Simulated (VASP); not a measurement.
**ELF calculation of KClO$_{2}$ (part 2 of 2)**

The same run, continued: KClO$_{2}$ (Cmcm, 8 atoms in the cell); Kohn-Sham DFT of a periodic cell, PBE with TS, VASP PAW PBE potentials, minimal, no spin polarisation (VASP 6.6.1); cutoff 500 eV, 6×6×4 k-mesh, Gaussian smearing of 0.005 eV. The structure derives from an entry of the Crystallography Open Database. The geometry was changed: volume scaled by 1.25.

Geometry of the input (Å; fractional positions):
```
3.3095  -3.4362  0.0000
3.3095  3.4362  0.0000
0.0000  0.0000  7.9450
K  0.0000  0.0000  0.5000
K  0.0000  0.0000  0.0000
Cl 0.4686  0.5314  0.7500
Cl 0.5314  0.4686  0.2500
O  0.8816  0.5310  0.2500
O  0.1184  0.4690  0.7500
O  0.5310  0.8816  0.7500
O  0.4690  0.1184  0.2500
```

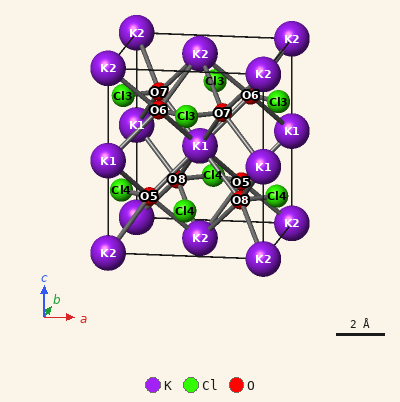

Figure 1. The structure as given in the input (ball-and-stick view of the cell 2 times as large as that of the calculation, set on its symmetry axes, seen slightly off an axis; atoms are numbered from 1 in the order of the input).

## Parts of OUTCAR, continued
```
   k-points           NKPTS =     39   k-points in BZ     NKDIM =     39   number of bands    NBANDS=     31
   number of dos      NEDOS =    301   number of ions     NIONS =      8
   total plane-waves  NPLWV =  77760
   dimension x,y,z NGX =    36 NGY =   36 NGZ =   60
   dimension x,y,z NGXF=    72 NGYF=   72 NGZF=  120
   ions per type =               2   2   4
   NGX,Y,Z   is equivalent  to a cutoff of  12.54, 12.54, 12.55 a.u.
   NGXF,Y,Z  is equivalent  to a cutoff of  25.09, 25.09, 25.11 a.u.
 SYSTEM =  unknown system
   PREC   = accura    normal or accurate (medium, high low for compatibility)
   ISTART =      0    job   : 0-new  1-cont  2-samecut
   ICHARG =      2    charge: 1-file 2-atom 10-const
   ISPIN  =      1    spin polarized calculation?
   LNONCOLLINEAR =      F non collinear calculations
   LSORBIT =      F    spin-orbit coupling
   LASPH  =      T    aspherical Exc in radial PAW
   ENCUT  =  500.0 eV  36.75 Ry    6.06 a.u.   8.70  8.70 14.49*2*pi/ulx,y,z
   NELM   =     60;   NELMIN=  2; NELMDL= -5     # of ELM steps
   EDIFF  = 0.1E-05   stopping-criterion for ELM
   LREAL  =      T    real-space projection
   EDIFFG = 0.1E-04   stopping-criterion for IOM
   NSW    =      0    number of steps for IOM
   IBRION =     -1    ionic relax: 0-MD 1-quasi-New 2-CG
   NFREE  =      0    steps in history (QN), initial steepest desc. (CG)
   ISIF   =      2    stress and relaxation
   ISYM   =      2    0-nonsym 1-usesym 2-fastsym
   POTIM  = 0.5000    time-step for ionic-motion
   TEBEG  =    0.0;   TEEND  =   0.0 temperature during run
   PSTRESS=    0.0 pullay stress
   NELECT =      52.0000    total number of electrons
   NUPDOWN=      -1.0000    fix difference up-down
   EMIN   =  10.00;   EMAX   =-10.00  energy-range for DOS
   EFERMI =   0.00;   METHOD = LEGACY
   ISMEAR =     0;   SIGMA  =   0.01  broadening in eV -4-tet -1-fermi 0-gaus
   EFERMI_NEDOS =   21; number of points for ismear=-14 and -15
   IALGO  =     68    algorithm
   IMIX   =      4    mixing-type and parameters
     AMIX     =   0.40;   BMIX     =  1.00
     AMIX_MAG =   1.60;   BMIX_MAG =  1.00
  volume/ion in A,a.u.               =      22.59       152.43
  Fermi-wavevector in a.u.,A,eV,Ry     =   1.080816  2.042447 15.893835  1.168164
  Thomas-Fermi vector in A             =   2.216817
   LORBIT       =      0    0 simple, 1 ext, 2 COOP (PROOUT), +10 PAW based schemes
   GGA     = PE    functional components
   LHFCALC =     F    Hartree Fock is set to
   AEXX    =    0.0000 exact exchange contribution
   IVDW    =     2    specifies the selected vdW correction
   LEPSILON=     F    determine dielectric tensor
   LRPA    =     F    only Hartree local field effects (RPA)
 non-spin polarized calculation
 RMM-DIIS sequential band-by-band and
 Gauss-broadening in eV      SIGMA  =   0.01
  energy-cutoff  :      500.00
  volume of cell :      180.71
 maximum number of plane-waves:      4616
   NGX = 17   NGY = 17   NGZ = 29

 number of electron      51.9999991 magnetization

 Free energy of the ion-electron system (eV)
  ---------------------------------------------------
  ext. energy  EPLUGINS =         0.00000000
  ---------------------------------------------------
  free energy    TOTEN  =       -30.56138165 eV

  energy without entropy =      -30.56138165  energy(sigma->0) =      -30.56138165

 E-fermi :  -0.7489     XC(G=0):  -7.6362     alpha+bet : -5.6927

 val. band max:       -0.8366799303   @ k =   0.0000   0.0000   0.0000
 cond. band min:       0.9935797054   @ k =   0.5000   0.5000   0.0000
 fundamental gap:      1.8302596357
 Fermi energy:        -0.7488603218

 k-point     1 :       0.0000    0.0000    0.0000
  band No.  band energies     occupation
      1     -21.9712      2.00000
      2     -21.9516      2.00000
      3     -18.9716      2.00000
      4     -18.9709      2.00000
      5     -14.2071      2.00000
      6     -14.1109      2.00000
      7     -13.5793      2.00000
      8     -13.5531      2.00000
      9     -13.5378      2.00000
     10     -13.5230      2.00000
     11     -13.4924      2.00000
     12     -13.4873      2.00000
     13      -7.7294      2.00000
     14      -7.7217      2.00000
     15      -7.5121      2.00000
     16      -7.4471      2.00000
     17      -6.7650      2.00000
     18      -6.1576      2.00000
     19      -3.0612      2.00000
     20      -2.9649      2.00000
     21      -2.8764      2.00000
     22      -2.8641      2.00000
     23      -2.7794      2.00000
     24      -2.6566      2.00000
     25      -1.1414      2.00000
     26      -0.8367      2.00000
     27       2.0811      0.00000
     28       2.5240      0.00000
     29       3.0337      0.00000
     30       3.0838      0.00000
     31       3.4937      0.00000

 k-point     2 :       0.1667   -0.0000    0.0000
  band No.  band energies     occupation
      1     -21.9602      2.00000
      2     -21.9398      2.00000
      3     -18.9891      2.00000
      4     -18.9831      2.00000
      5     -14.2268      2.00000
      6     -14.1647      2.00000
      7     -13.5782      2.00000
      8     -13.5585      2.00000
      9     -13.5366      2.00000
     10     -13.5266      2.00000
     11     -13.5217      2.00000
     12     -13.4860      2.00000
     13      -7.7275      2.00000
     14      -7.7155      2.00000
     15      -7.3202      2.00000
     16      -7.2899      2.00000
     17      -6.7234      2.00000
     18      -6.1533      2.00000
     19      -3.1403      2.00000
     20      -3.0959      2.00000
     21      -2.8663      2.00000
     22      -2.7750      2.00000
     23      -2.7527      2.00000
     24      -2.7085      2.00000
     25      -1.1508      2.00000
     26      -0.9006      2.00000
     27       2.0305      0.00000
     28       2.3355      0.00000
     29       2.8218      0.00000
     30       2.8496      0.00000
     31       3.6796      0.00000

 k-point     3 :       0.3333   -0.0000    0.0000
  band No.  band energies     occupation
      1     -21.9378      2.00000
      2     -21.9155      2.00000
      3     -19.0196      2.00000
      4     -19.0128      2.00000
      5     -14.2900      2.00000
      6     -14.2408      2.00000
      7     -13.5923      2.00000
      8     -13.5767      2.00000
      9     -13.5733      2.00000
     10     -13.5297      2.00000
     11     -13.5195      2.00000
     12     -13.4833      2.00000
     13      -7.7169      2.00000
     14      -7.6898      2.00000
     15      -6.9594      2.00000
     16      -6.9503      2.00000
     17      -6.6349      2.00000
     18      -6.1468      2.00000
     19      -3.2473      2.00000
     20      -3.1660      2.00000
     21      -2.9303      2.00000
     22      -2.8020      2.00000
     23      -2.7565      2.00000
     24      -2.7005      2.00000
     25      -1.1579      2.00000
     26      -1.0326      2.00000
     27       1.5752      0.00000
     28       1.8170      0.00000
     29       2.6627      0.00000
     30       2.7024      0.00000
     31       4.1776      0.00000

 k-point     4 :       0.5000    0.0000    0.0000
  band No.  band energies     occupation
      1     -21.9264      2.00000
      2     -21.9032      2.00000
      3     -19.0339      2.00000
      4     -19.0293      2.00000
      5     -14.3347      2.00000
      6     -14.2627      2.00000
      7     -13.6216      2.00000
      8     -13.5817      2.00000
      9     -13.5761      2.00000
     10     -13.5301      2.00000
     11     -13.5156      2.00000
     12     -13.4819      2.00000
     13      -7.7116      2.00000
     14      -7.6743      2.00000
     15      -6.7884      2.00000
     16      -6.7604      2.00000
     17      -6.5873      2.00000
     18      -6.1453      2.00000
     19      -3.2725      2.00000
     20      -3.1572      2.00000
     21      -2.9898      2.00000
     22      -2.8437      2.00000
     23      -2.7547      2.00000
     24      -2.7107      2.00000
     25      -1.1336      2.00000
     26      -1.1235      2.00000
     27       1.2665      0.00000
     28       1.5185      0.00000
     29       2.6706      0.00000
     30       2.6718      0.00000
     31       5.0254      0.00000

 k-point     5 :       0.1667    0.1667    0.0000
  band No.  band energies     occupation
      1     -21.9487      2.00000
      2     -21.9276      2.00000
      3     -19.0055      2.00000
      4     -18.9990      2.00000
      5     -14.2260      2.00000
      6     -14.2201      2.00000
      7     -13.5896      2.00000
      8     -13.5614      2.00000
      9     -13.5610      2.00000
     10     -13.5326      2.00000
     11     -13.5255      2.00000
     12     -13.4846      2.00000
     13      -7.7087      2.00000
     14      -7.6893      2.00000
     15      -7.1431      2.00000
     16      -7.1411      2.00000
     17      -6.6818      2.00000
     18      -6.1475      2.00000
     19      -3.3137      2.00000
     20      -3.2390      2.00000
     21      -2.8224      2.00000
     22      -2.8181      2.00000
     23      -2.7071      2.00000
     24      -2.6292      2.00000
     25      -1.1316      2.00000
     26      -0.9792      2.00000
     27       2.1402      0.00000
     28       2.2610      0.00000
     29       2.4807      0.00000
     30       2.5922      0.00000
     31       3.8642      0.00000

 [... the levels of 18 k-points are left out ...]

 k-point    24 :       0.5000    0.3333    0.2500
  band No.  band energies     occupation
      1     -21.8875      2.00000
      2     -21.8763      2.00000
      3     -19.0688      2.00000
      4     -19.0548      2.00000
      5     -14.4887      2.00000
      6     -14.4623      2.00000
      7     -13.6267      2.00000
      8     -13.5743      2.00000
      9     -13.5484      2.00000
     10     -13.5332      2.00000
     11     -13.5211      2.00000
     12     -13.4982      2.00000
     13      -7.2309      2.00000
     14      -7.2246      2.00000
     15      -6.7582      2.00000
     16      -6.7318      2.00000
     17      -6.4710      2.00000
     18      -6.1573      2.00000
     19      -3.3514      2.00000
     20      -3.2448      2.00000
     21      -2.9643      2.00000
     22      -2.8033      2.00000
     23      -2.5478      2.00000
     24      -2.5331      2.00000
     25      -1.3144      2.00000
     26      -1.2580      2.00000
     27       1.1239      0.00000
     28       1.1934      0.00000
     29       1.5212      0.00000
     30       1.6083      0.00000
     31       4.9438      0.00000

 [... further k-points ...]

------------------------ aborting loop because EDIFF is reached ----------------------------------------

  Hirshfeld charges:
            ion         q(e)
   ------------------------------
      1     K        0.26309056
      2     K        0.26309056
      3     Cl       0.33384467
      4     Cl       0.33384467
      5     O       -0.29846762
      6     O       -0.29846762
      7     O       -0.29846762
      8     O       -0.29846762

  Tkatchenko/Scheffler method for vdW energy calculation

  Number of pair interactions contributing to vdW energy:  104424

  Edisp (eV):   -3.19533

  FORCE on cell =-STRESS in cart. coord.  units (eV):
  Direction    XX          YY          ZZ          XY          YZ          ZX
  --------------------------------------------------------------------------------------
  -------------------------------------------------------------------------------------
  Total     -13.98451    -9.63120    -7.03851     0.00000     0.00000     0.00000
  in kB    -123.98970   -85.39232   -62.40501     0.00000     0.00000     0.00000
  external pressure =      -90.60 kB  Pullay stress =        0.00 kB

 VOLUME and BASIS-vectors are now :
 -----------------------------------------------------------------------------
  energy-cutoff  :      500.00
  volume of cell :      180.71
      direct lattice vectors                 reciprocal lattice vectors
     3.309534849 -3.436215609  0.000000000     0.151078633 -0.145508914  0.000000000
     3.309534849  3.436215609  0.000000000     0.151078633  0.145508914  0.000000000
     0.000000000  0.000000000  7.945016528     0.000000000  0.000000000  0.125865062

 POSITION                                       TOTAL-FORCE (eV/Angst)
 -----------------------------------------------------------------------------------
      0.00000      0.00000      3.97251        -0.000000     -0.000000     -0.000000
      0.00000      0.00000      0.00000         0.000000      0.000000     -0.000000
      3.30953      0.21573      5.95876         0.000000      2.380865     -0.000000
      3.30953     -0.21573      1.98625         0.000000     -2.380865      0.000000
      4.67505     -1.20474      1.98625        -1.443174      1.219951     -0.000000
      1.94402      1.20474      5.95876         1.443174     -1.219951      0.000000
      4.67505      1.20474      5.95876        -1.443174     -1.219951      0.000000
      1.94402     -1.20474      1.98625         1.443174      1.219951     -0.000000
 -----------------------------------------------------------------------------------
    total drift:                                0.000000      0.000000      0.000000

  FREE ENERGIE OF THE ION-ELECTRON SYSTEM (eV)
  ---------------------------------------------------
  free  energy   TOTEN  =       -33.7567108663 eV

  energy  without entropy=      -33.7567108663  energy(sigma->0) =      -33.75671087
```

## CONTCAR
```
KClO2
   1.00000000000000
     3.3095348490999998   -3.4362156089000000    0.0000000000000000
     3.3095348490999998    3.4362156089000000    0.0000000000000000
     0.0000000000000000    0.0000000000000000    7.9450165282000000
  K               Cl              O
     2     2     4
Direct
     0.0000000000000000    0.0000000000000000    0.5000000000000000
     0.0000000000000000    0.0000000000000000    0.0000000000000000
     0.4686100000038920    0.5313899999961080    0.7500000000062954
     0.5313899999961080    0.4686100000038920    0.2499999999937046
     0.8815999999970217    0.5309999999913018    0.2499999999937046
     0.1184000000029783    0.4690000000086982    0.7500000000062954
     0.5309999999913018    0.8815999999970217    0.7500000000062954
     0.4690000000086982    0.1184000000029783    0.2499999999937046

  0.00000000E+00  0.00000000E+00  0.00000000E+00
  0.00000000E+00  0.00000000E+00  0.00000000E+00
  0.00000000E+00  0.00000000E+00  0.00000000E+00
  0.00000000E+00  0.00000000E+00  0.00000000E+00
  0.00000000E+00  0.00000000E+00  0.00000000E+00
  0.00000000E+00  0.00000000E+00  0.00000000E+00
  0.00000000E+00  0.00000000E+00  0.00000000E+00
  0.00000000E+00  0.00000000E+00  0.00000000E+00
```

## Summary

| quantity | value |
| --- | --- |
| outcome | converged |
| space group (tolerance 0.01 Å) | Cmcm (63) |
| electrons treated | 52 |
| free energy | −33.7567 eV |
| dispersion energy | −3.1953 eV |
| Fermi energy of the self-consistent step | −0.749 eV |
| gap on the k-point mesh | 1.83 eV |
| pressure | −9.06 GPa |
| largest force (length of the vector) | 2.381 eV/Å |
| hardware | 1 thread of Intel Xeon (Granite Rapids), 176 GiB of memory available, shared host |
| wall time | 100 s |
| peak memory | 0.34 GiB |

## Remarks

Settings noted for this run: ISMEAR set to 0; SIGMA set to 0.005; LREAL set to Auto.
